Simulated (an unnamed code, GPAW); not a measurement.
**NaTaO2 (model structure): what the settings do to the optical spectrum**

Settings are changed, step by step, from a base run on NaTaO2 (model structure). The cell was made here by substitution or stacking, whether or not such a phase is known. It was built so: All Li replaced by Na and V replaced by Ta in the R-3m structure of LiVO2. The cell is first relaxed with the unnamed code.

Main program and level: GPAW 26.7.0; DFT, revPBE, plane-wave PAW (GPAW data sets), scalar-relativistic, RPA, optical limit.

### Step 1. The starting structure

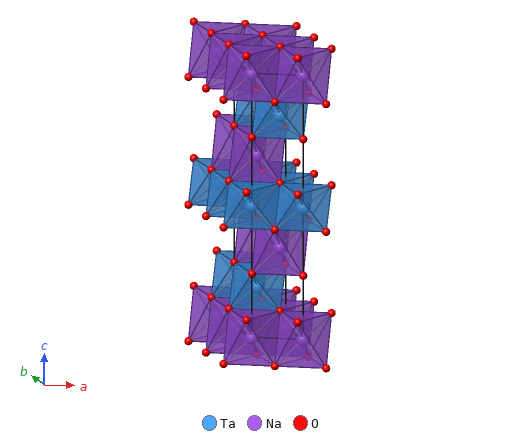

The cell as given, slightly off an axis (tantalum blue, sodium purple, oxygen red). 1×2×1 cells are drawn. This picture shows the conventional cell, with its axes. Some periodic images of atoms are drawn too.

Structure file:

```cif
data_structure
_symmetry_space_group_name_H-M 'R-3m:H'
_symmetry_Int_Tables_number 166
_cell_length_a 3.1774
_cell_length_b 3.1774
_cell_length_c 16.5441
_cell_angle_alpha 90.000
_cell_angle_beta 90.000
_cell_angle_gamma 120.000
_cell_volume 144.65
loop_
_atom_site_label
_atom_site_type_symbol
_atom_site_symmetry_multiplicity
_atom_site_Wyckoff_symbol
_atom_site_fract_x
_atom_site_fract_y
_atom_site_fract_z
_atom_site_occupancy
Ta1 Ta 3 b 0.66667 0.33333 0.83333 1
Na1 Na 3 a 0.00000 0.00000 0.00000 1
O1 O 6 c 0.00000 0.00000 0.75820 1
```

### Step 2. Relaxation

The structure was built or cut out here, so it is relaxed before any spectrum is computed.

This step: DFT, revPBE, plane-wave PAW, default files, scalar-relativistic, relaxation (unnamed code).

The input, input.yaml:

```yaml
crystal:
  lattice:
    - [1.5886819, 0.91722592, 5.51468725]
    - [-1.5886819, 0.91722592, 5.51468725]
    - [0.0, -1.83445185, 5.51468725]
  atoms:
    - { symbol: Ta, position: [0.5, 0.5, 0.5] }
    - { symbol: Na, position: [0.0, 0.0, 0.0] }
    - { symbol: O, position: [0.7582, 0.7582, 0.7582] }
    - { symbol: O, position: [0.2418, 0.2418, 0.2418] }
kpoints:
  mp_grid: { grid: [8, 8, 8] }
scf:
  occupations: { method: fermi_dirac, width: 0.05 }
hamiltonian:
  xc: revpbe
output:
  forces: true
  stress: true
relax:
  f_tol: 0.02
  max_steps: 50
  cell: {}
```

Launch:

```bash
> dft run input.yaml --threads 1 --pin off --max-ram 4096MiB --backend cpu --events-out ev --progress --plain --runs-dir out
```

Numbers of over 12 decimals in the logs are rounded to 6 here.

What it wrote:

```text
[...]
cell:  # Å, volume = 45.7129 Å³
    - [1.476068, 0.852208, 6.056691]
    - [-1.476068, 0.852208, 6.056691]
    - [0, -1.704416, 6.056691]
  atoms:
    - { symbol: Ta, position: [0.5, 0.5, 0.5] }
    - { symbol: Na, position: [-1.0485475098788841e-19, -1.0485475098788832e-19, -1.0485475114244099e-19] }
    - { symbol: O, position: [0.756892, 0.756892, 0.756892] }
    - { symbol: O, position: [0.243108, 0.243108, 0.243108] }
[key lines of the parts left out:]
SCF converged after 6 iterations
Free energy (F): -12569.693567 eV
Fermi energy:    13.339264 eV
P = ⅓ Tr σ = 0.0120 GPa (0.120 kbar)
```

It took 28 s on 1 thread of Arm Neoverse V2, shared host; peak memory 0.36 GiB.

Relaxation path:

```
step  energy less that of the first step (eV)  largest force component (eV/Å)  pressure (GPa)  volume (Å³)
   1                                   0.0000                          0.1586           -6.81        48.22
   2                                  -0.3249                          0.4165           -0.52        46.25
   3                                  -0.4120                          0.3915            0.94        44.94
   4                                  -0.4244                          0.0731           -0.01        45.64
   5                                  -0.4269                          0.0147           -0.03        45.58
   6                                  -0.4269                          0.0004            0.01        45.59
  7*                                  -0.4375                          0.0012            0.24        45.59
   8                                  -0.4383                          0.0001            0.04        45.70
   9                                  -0.4382                          0.0001            0.00        45.71
 10*                                  -0.4386                          0.0003            0.01        45.71
```

Relaxation steps marked * repeat the geometry before them on a plane-wave basis chosen anew for their cell, so energy and pressure can jump there.

The run keeps the 12 symmetry operations that it works with, so distortions that break them were not tested.

```
conventional cell, symmetrised  before   after  change
                         a (Å)   3.177   2.952  -7.1 %
                         b (Å)   3.177   2.952  -7.1 %
                         c (Å)  16.544  18.170  +9.8 %
              volume (Å³/atom)   12.05   11.43  -5.2 %
```

The atoms that moved most (Å, as changes of fractional coordinates times the final cell):

```
atom     dx     dy      dz  length
  O4  0.000  0.000   0.024   0.024
  O3  0.000  0.000  -0.024   0.024
```

The relaxed structure:

```cif
data_structure
_symmetry_space_group_name_H-M 'P 1'
_symmetry_Int_Tables_number 1
_cell_length_a 6.2919
_cell_length_b 6.2919
_cell_length_c 6.2919
_cell_angle_alpha 27.136
_cell_angle_beta 27.136
_cell_angle_gamma 27.136
_cell_volume 45.71
loop_
_atom_site_label
_atom_site_type_symbol
_atom_site_fract_x
_atom_site_fract_y
_atom_site_fract_z
_atom_site_occupancy
Ta1 Ta 0.50000 0.50000 0.50000 1
Na2 Na 0.00000 0.00000 0.00000 1
O3 O 0.75689 0.75689 0.75689 1
O4 O 0.24311 0.24311 0.24311 1
```

The relaxation ends with a largest force component of 3.0e-4 eV/Å and a pressure of 0.01 GPa.

### Step 3. Ground state

The self-consistent density comes first; it also tells whether there is a gap, which decides the occupations and the need for a Drude term.

This step: DFT, revPBE, plane-wave PAW (GPAW data sets), scalar-relativistic, ground state (GPAW 26.7.0).

The input, gs.py:

```python
from ase import Atoms
from ase.dft.bandgap import bandgap
from gpaw import GPAW, PW, FermiDirac

atoms = Atoms(['Ta', 'Na', 'O', 'O'],
              cell=[[1.47606788, 0.85220818, 6.05669110],
                    [-1.47606788, 0.85220818, 6.05669110],
                    [0.00000000, -1.70441637, 6.05669110]],
              scaled_positions=[[0.50000000, 0.50000000, 0.50000000],
                                [1.00000000, 1.00000000, 1.00000000],
                                [0.75689209, 0.75689209, 0.75689209],
                                [0.24310791, 0.24310791, 0.24310791]],
              pbc=[True, True, True])
atoms.calc = GPAW(mode=PW(450), xc='revPBE', kpts={'size': (9, 9, 9), 'gamma': True},
                  occupations=FermiDirac(0.05), maxiter=150, txt='gs.txt')
print('energy (eV)', atoms.get_potential_energy())
print('Fermi level (eV)', atoms.calc.get_fermi_level())
print('valence electrons', atoms.calc.get_number_of_electrons())
print('gap (eV)', bandgap(atoms.calc, output=None)[0])
print('direct gap (eV)', bandgap(atoms.calc, direct=True, output=None)[0])
atoms.calc.write('gs.gpw')
```

Launch:

```bash
> OMP_NUM_THREADS=1 python gs.py
```

What it wrote:

```text
__  _  _
 | _ |_)|_||  |
 |__||  | ||/\| - 26.7.0

Versions:
  Python: 3.12.14
  ASE:    3.29.0
  Numpy:  2.5.5
  Scipy:  1.18.1
  Libxc:  7.0.0

Input parameters:
  mode=PW(ecut=450.000000),
  kpts=MonkhorstPack(size=(9, 9, 9), gamma=True),
  maxiter=150,
  occupations=Occupations(name='fermi-dirac', width=0.05, fixmagmom=False),
  xc=XC(name='revPBE')

Diagonalizing LCAO Hamiltonian
Converting LCAO to pw mode

[...]
| band index |      eig [eV] | occ [0-2] |
|          0 |       -60.030 |     2.000 |
|        ... |               |           |
|          8 |       -10.547 |     2.000 |
|          9 |         0.615 |     2.000 |
[...]
|         22 |        15.215 |     0.000 |
|         23 |        21.247 |     0.000 |

No gap
No difference between direct/indirect transitions

--- standard output ---
energy (eV) -26.369537
Fermi level (eV) 8.883588
valence electrons 32.0
gap (eV) 0.0
direct gap (eV) 0.0
[key lines of the parts left out:]
Converged in 10 steps
Free energy:     -26.373447
dipole moment: (0.000000, -3.157052, -5.609363)  # |e|*Ang
```

Numbers from this step:

```
energy       : -26.37 eV
Fermi energy : 8.884 eV
electrons    : 32
```

There are states at the Fermi level within the smearing, so the occupations stay smeared and the carriers get a Drude term.

### Step 4. Bands for the response

The response needs many more empty bands than the density does.

This step: DFT, revPBE, plane-wave PAW (GPAW data sets), scalar-relativistic, bands at fixed density (GPAW 26.7.0).

The input, nscf.py:

```python
from ase.dft.bandgap import bandgap
from gpaw import GPAW, FermiDirac

calc = GPAW('gs.gpw').fixed_density(kpts={'size': (12, 12, 12), 'gamma': True}, nbands=46, convergence={'bands': 40},
                                    occupations=FermiDirac(0.05), txt='nscf.txt')
print('gap (eV)', bandgap(calc, output=None)[0])
print('direct gap (eV)', bandgap(calc, direct=True, output=None)[0])
calc.write('full.gpw', mode='all')
```

Launch:

```bash
> OMP_NUM_THREADS=1 python nscf.py
```

What it wrote:

```text
Diagonalizing LCAO Hamiltonian
Converting LCAO to pw mode
convergence criteria:
- Maximum integral of absolute [eigenst]ate change: 4e-08 eV^2 / valence electron
maximum number of iterations: 150

SCF iterations
|iter     |      energy | eigst |  dens |
|iter:   1||             | +3.07 |       |
|iter:   2||             | +1.78 |       |
|iter:   3||             | +0.77 |       |
[...]
|iter:  10||             | -6.35 |       |
|iter:  11||             | -7.16 |       |
|iter:  12||             | -7.79c|       |
SCF steps: 12
  __  _  _
 | _ |_)|_||  |
 |__||  | ||/\| - 26.7.0

Versions:
  Python: 3.12.14
  ASE:    3.29.0
  Numpy:  2.5.5
  Scipy:  1.18.1
  Libxc:  7.0.0

Input parameters:
  mode=PW(ecut=450.000000),
  convergence={'bands': 40},
  gpts=array([32, 32, 32]),
  kpts=MonkhorstPack(size=(12, 12, 12), gamma=True),
  maxiter=150,
  nbands=46,
  occupations=Occupations(name='fermi-dirac', width=0.05, fixmagmom=False),
  parallel={},
  xc=XC(name='revPBE')

--- standard output ---
gap (eV) 0.0
direct gap (eV) 0.0
```

### Step 5. Dielectric function, RPA

Local fields let the induced charge screen the field inside the cell, which as a rule lowers ε, most along directions where the density is uneven.

This step: DFT, revPBE, plane-wave PAW (GPAW data sets), scalar-relativistic, RPA, optical limit (GPAW 26.7.0).

The input, df.py:

```python
from gpaw.response.df import DielectricFunction

df = DielectricFunction('full.gpw', frequencies={'type': 'nonlinear', 'domega0': 0.03, 'omega2': 8},
                        ecut=30,
                        eta=0.1,
                        nbands=40,
                        rate=0.2,
                        txt='df.txt')
for direction in ['x', 'z']:
    df.get_dielectric_function(xc='RPA', direction=direction, filename=f'df_{direction}.csv')
```

Launch:

```bash
> OMP_NUM_THREADS=1 python df.py
```

What it wrote:

```text
Using integrator: PointIntegrator
NonLinearFrequencyDescriptor(from 0.000 to 100.485 eV, 541 points)
Nonperiodic BCs:  [False False False]
Using integrator: PointIntegrator
NonLinearFrequencyDescriptor(from 0.000 to 100.485 eV, 541 points)
Nonperiodic BCs:  [False False False]
Using integrator: PointIntegrator

Calculating chi0 body with:
    Ground state adapter containing:
    Number of spins: 1
    Number of kpoints: 1728
    Number of irreducible kpoints: 476
    Number of completely occupied states: 15
    Number of partially occupied states: 18

[...]
Integral kind: spectral function wings

Calculating drude chi0 with:
    Number of frequency points:541
    Plasma frequency decay rate: 0.2 eV

    Ground state adapter containing:
    Number of spins: 1
    Number of kpoints: 1728
    Number of irreducible kpoints: 476
    Number of completely occupied states: 15
    Number of partially occupied states: 18

Symmetries of q_c:
    Direct symmetries (Uq -> q): 4
    Indirect symmetries (TUq -> q): 0
In total 4 allowed symmetries.

476 groups of equivalent kpoints. 72.453704% reduction.

Integral kind: intraband
Plasma frequency:
[[6.46+0.j   0.  -0.j   0.  -0.j  ]
 [0.  -0.j   6.46-0.j   0.  +0.02j]
 [0.  -0.j   0.  +0.02j 0.73-0.j  ]]
```

Numbers from this step:

* centre of weight of the strongest loss peak in the window: 23.81 eV

The Im ε has structure finer than the step of the table below, so its rows give means over 2 eV, whole bins alone (the curve runs from 0.619 to 29.9 eV). Peaks (eV: height): E ∥ x 4.1: 2.61, 6.4: 3.74, 8.3: 5.90, 8.6: 5.89, 9.2: 5.85, 9.7: 6.13, 16.3: 1.85; E ∥ z 3.0: 1.52, 7.8: 1.64, 10.2: 3.81, 12.3: 3.28, 13.5: 2.63, 17.9: 1.67, 22.7: 1.38.

Sum at mesh points, not converged in k. The Im ε by photon energy; means over each step:

```
photon energy (eV)  E ∥ x  E ∥ z
                 2   7.07  0.586
                 4   1.64  0.698
                 6   2.43  0.728
                 8   5.33   1.52
                10   3.80   3.26
                12   1.16   2.77
                14   1.32   2.04
                16   1.47   1.35
                18   1.22   1.39
                20  0.781  0.799
                22  0.991   1.11
                24  0.676   1.06
                26  0.546  0.805
                28  0.391  0.528
```

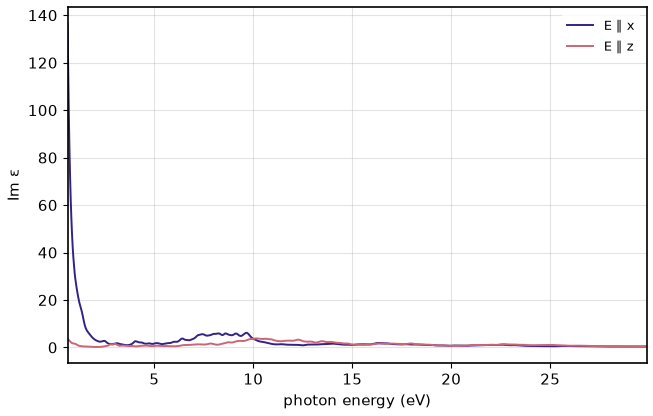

Im ε against photon energy.

### Step 6. Carrier damping, 0.01 eV

The Drude term's damping is changed.

Changes to df.py since step 5:

```diff
@@ -6,5 +6,5 @@
                         nbands=40,
-                        rate=0.2,
+                        rate=0.01,
                         txt='df.txt')
-for direction in ['x', 'z']:
+for direction in ['x']:
     df.get_dielectric_function(xc='RPA', direction=direction, filename=f'df_{direction}.csv')
```

Launch:

```bash
> OMP_NUM_THREADS=1 python df.py
```

What it wrote:

```text
Using integrator: PointIntegrator
NonLinearFrequencyDescriptor(from 0.000 to 100.485 eV, 541 points)
Nonperiodic BCs:  [False False False]
Using integrator: PointIntegrator
NonLinearFrequencyDescriptor(from 0.000 to 100.485 eV, 541 points)
Nonperiodic BCs:  [False False False]
Using integrator: PointIntegrator

Calculating chi0 body with:
    Ground state adapter containing:
    Number of spins: 1
    Number of kpoints: 1728
    Number of irreducible kpoints: 476
    Number of completely occupied states: 15
    Number of partially occupied states: 18

[...]
Integral kind: spectral function wings

Calculating drude chi0 with:
    Number of frequency points:541
    Plasma frequency decay rate: 0.01 eV

    Ground state adapter containing:
    Number of spins: 1
    Number of kpoints: 1728
    Number of irreducible kpoints: 476
    Number of completely occupied states: 15
    Number of partially occupied states: 18

Symmetries of q_c:
    Direct symmetries (Uq -> q): 4
    Indirect symmetries (TUq -> q): 0
In total 4 allowed symmetries.

476 groups of equivalent kpoints. 72.453704% reduction.

Integral kind: intraband
Plasma frequency:
[[6.46+0.j   0.  -0.j   0.  -0.j  ]
 [0.  -0.j   6.46-0.j   0.  +0.02j]
 [0.  -0.j   0.  +0.02j 0.73-0.j  ]]
```

Read-outs, printed or worked out from the files:

```
centre of weight of the strongest loss peak in the window : 3.641 eV
```

The Im ε has structure finer than the step of the table below, so its rows give means over 2 eV, whole bins alone (the curve runs from 0.619 to 29.9 eV). Peaks (eV: height): base run 4.1: 2.61, 6.4: 3.74, 8.3: 5.90, 8.6: 5.89, 9.2: 5.85, 9.7: 6.13, 16.3: 1.85; carrier damping, 0.01 eV 4.1: 2.37, 6.4: 3.68, 8.3: 5.87, 8.6: 5.87, 9.2: 5.83, 9.7: 6.11, 16.3: 1.85.

The runs together. Im ε against photon energy; means over each step:

```
photon energy (eV)  base run  carrier damping, 0.01 eV
                 2      7.07                      3.70
                 4      1.64                      1.36
                 6      2.43                      2.35
                 8      5.33                      5.30
                10      3.80                      3.78
                12      1.16                      1.15
                14      1.32                      1.31
                16      1.47                      1.47
                18      1.22                      1.22
                20     0.781                     0.779
                22     0.991                     0.989
                24     0.676                     0.675
                26     0.546                     0.545
                28     0.391                     0.390
```

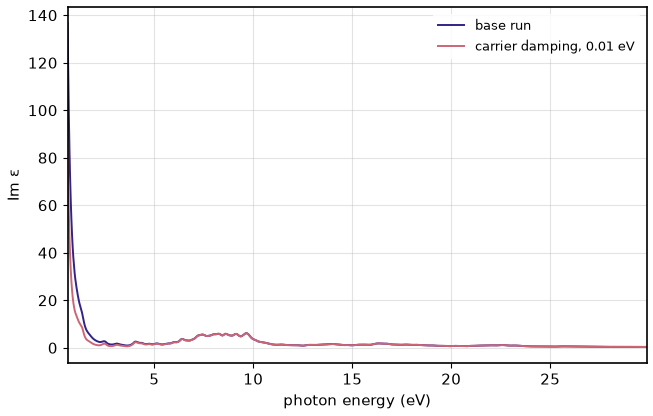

Im ε against photon energy.

Another loss peak is now the strongest, at 3.64 eV against 23.8 eV before.

### Step 7. Broadening, 0.3 eV

The broadening is typed; it stands in for lifetimes and for the finite mesh, and it sets peak heights.

Changes to df.py since step 6:

```diff
@@ -4,5 +4,5 @@
                         ecut=30,
-                        eta=0.1,
+                        eta=0.3,
                         nbands=40,
-                        rate=0.01,
+                        rate=0.2,
                         txt='df.txt')
```

Launch:

```bash
> OMP_NUM_THREADS=1 python df.py
```

What it wrote:

```text
Using integrator: PointIntegrator
NonLinearFrequencyDescriptor(from 0.000 to 100.485 eV, 541 points)
Nonperiodic BCs:  [False False False]
Using integrator: PointIntegrator
NonLinearFrequencyDescriptor(from 0.000 to 100.485 eV, 541 points)
Nonperiodic BCs:  [False False False]
Using integrator: PointIntegrator

Calculating chi0 body with:
    Ground state adapter containing:
    Number of spins: 1
    Number of kpoints: 1728
    Number of irreducible kpoints: 476
    Number of completely occupied states: 15
    Number of partially occupied states: 18

[...]
Integral kind: spectral function wings

Calculating drude chi0 with:
    Number of frequency points:541
    Plasma frequency decay rate: 0.2 eV

    Ground state adapter containing:
    Number of spins: 1
    Number of kpoints: 1728
    Number of irreducible kpoints: 476
    Number of completely occupied states: 15
    Number of partially occupied states: 18

Symmetries of q_c:
    Direct symmetries (Uq -> q): 4
    Indirect symmetries (TUq -> q): 0
In total 4 allowed symmetries.

476 groups of equivalent kpoints. 72.453704% reduction.

Integral kind: intraband
Plasma frequency:
[[6.46+0.j   0.  -0.j   0.  -0.j  ]
 [0.  -0.j   6.46-0.j   0.  +0.02j]
 [0.  -0.j   0.  +0.02j 0.73-0.j  ]]
```

The Im ε has structure finer than the step of the table below, so its rows give means over 2 eV, whole bins alone (the curve runs from 0.619 to 29.9 eV). Peaks (eV: height): base run 4.1: 2.61, 6.4: 3.74, 8.3: 5.90, 8.6: 5.89, 9.2: 5.85, 9.7: 6.13, 16.3: 1.85; broadening, 0.3 eV 8.2: 5.25.

The runs together. Im ε against photon energy; means over each step:

```
photon energy (eV)  base run  broadening, 0.3 eV
                 2      7.07                8.55
                 4      1.64                1.81
                 6      2.43                2.55
                 8      5.33                4.95
                10      3.80                3.62
                12      1.16                1.30
                14      1.32                1.33
                16      1.47                1.43
                18      1.22                1.22
                20     0.781               0.822
                22     0.991               0.955
                24     0.676               0.689
                26     0.546               0.545
                28     0.391               0.407
```

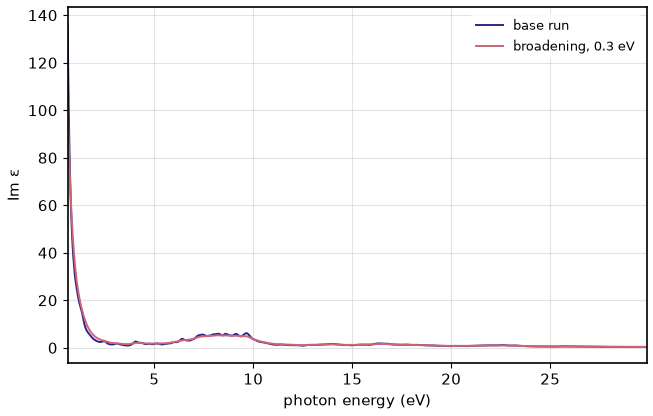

Im ε, plotted against photon energy.

(Part 1 of 2 ends here.)

[Machine, clock and banner lines and Python warnings are left out of the logs.]

[Logs are printed without paths, hosts, clocks, repeated set-up lines and the standing remarks that a program may print on its own settings, such as how far it seeks lower states.]

[Hosts, paths, dates, database ids (printed as entryN), source tags and the programs' standing remarks are cut or masked in the printed files.]
